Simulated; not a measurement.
# The crystal structure of Mg

Mg, hexagonal, space group P6/mmm (No. 191), a = 3.076 Å and c = 3.063 Å. The picture shows the structure after relaxing cell and atoms with PBEsol.

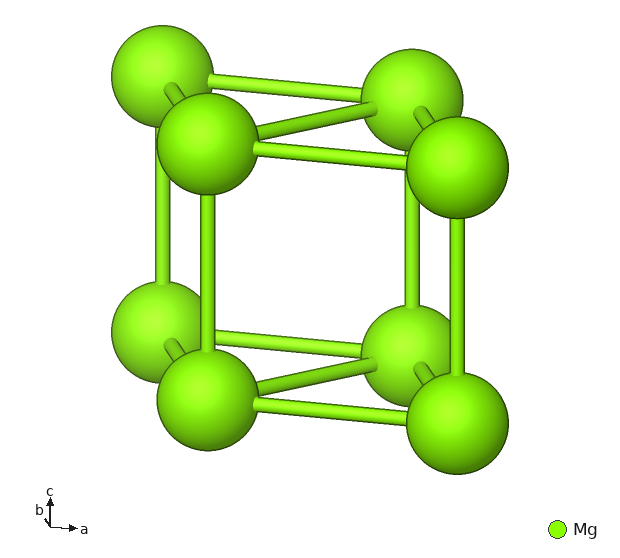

Around each Mg lie eight Mg, 3.06–3.08 Å away.

With 1 formula unit in a cell of 25.1 Å³ the density is 1.61 g/cm³. This is not the usual form of Mg, which has the space group P6₃/mmc.

The run (cell relaxation, PBEsol, Mg, 1 atom, k-mesh 15×15×12, cutoff 420 eV) took 2.8 s on 4 threads of Arm Neoverse V2, shared host.
